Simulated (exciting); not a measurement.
# The Al K absorption edge of AlN, electron and core hole interacting

AlN, hexagonal, space group P6₃mc (No. 186), a = 3.113 Å and c = 4.981 Å. The absorbing Al atom has four N at 1.89 Å as nearest neighbours. The Al K edge comes from the Bethe–Salpeter equation on LDA bands in exciting, an all-electron program, with 17 empty bands on 5 × 5 × 3 k-points and a Lorentzian half width of 0.45 eV. The curves differ in how much of the interaction between the excited electron and the core hole they keep.

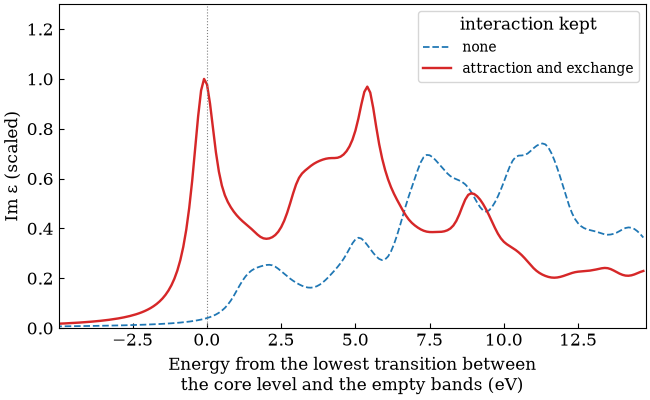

In the range drawn the curve without any interaction is highest at 7.4 and 11.3 eV, the one with the full interaction at −0.1 and 5.4 eV. Of the absorption drawn, the part below 3 eV rises from 10 to 31 %: the attraction between the electron and the hole moves weight down. The first bright line lies 0.2 eV below the plot's zero, too little on such a mesh to tell whether the core hole binds the electron. On 75 k-points such energies aren't converged. Leaving out the exchange part of the interaction changes the curve by at most 1 % of its height. With 75 k-points the small features at higher energy aren't all real. Absolute edge energies aren't given, since Kohn–Sham levels miss them by far.

Unless a measurement is named, the values are calculated.

Measured cost of this study's runs, whether or not they are used above (exciting, LDA, LAPW, AlN, 4 atoms), on shared hosts:

| run | k-mesh | empty bands | hardware | runs | wall time |
| --- | --- | --- | --- | --- | --- |
| SCF | 6×6×3 | – | 4 MPI ranks of Arm Neoverse V1 | 2 | 39 to 42 s each |
| core-level BSE | 5×5×3 | 17 | 4 MPI ranks of Arm Neoverse V1 | 1 | 9.1 min |
| independent-particle core spectrum, from stored matrix elements | 5×5×3 | 17 | 4 threads of Arm Neoverse V1 | 1 | 1.5 s |
| core-level BSE without exchange, from stored matrix elements | 5×5×3 | 17 | 4 threads of Arm Neoverse V1 | 1 | 12 s |

Each time is that of one step. Some steps read the files of earlier runs, which need not all be listed here.
